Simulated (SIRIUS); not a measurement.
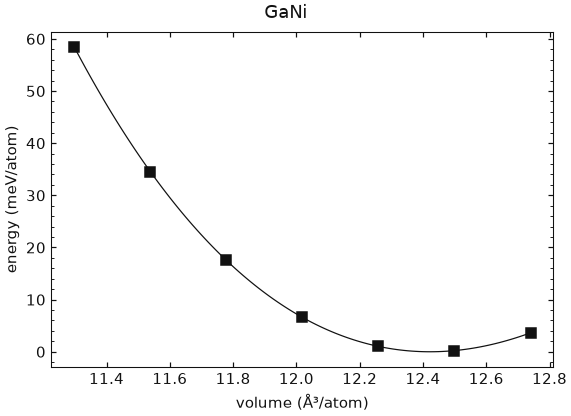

The figure shows the energy against volume for GaNi, space group Pm-3m (No. 221).

Cell as given: a = 2.886 Å, b = 2.886 Å, c = 2.886 Å, α = 90.00°, β = 90.00°, γ = 90.00°; 2 atoms.

Method: all-electron LAPW DFT, collinear spins; energies at scaled volumes of the given cell, shape and fractions fixed, counted from the fit's minimum, third-order Birch-Murnaghan fit (SIRIUS 7.12.0). Level: PBE, collinear spin.

- k mesh: 9×9×9
- occupations: Fermi–Dirac
- smearing width: 0.05 eV
- potentials: all electron FP LAPW
- program settings: basis apw+lo standard, gk cutoff 3.88 1/bohr, pw cutoff 20 1/bohr

### What equilibrium volume and bulk modulus follow from the curve?

A third-order Birch–Murnaghan fit gives V0 = 12.42 Å³/atom, B0 = 151 GPa and B′ = 5.3.

Time and hardware: the PBE equation of state behind this (2 atoms in its input) took 8.9 min of wall time on one thread of Arm Neoverse V1. The host was shared with other jobs, which can slow a run.
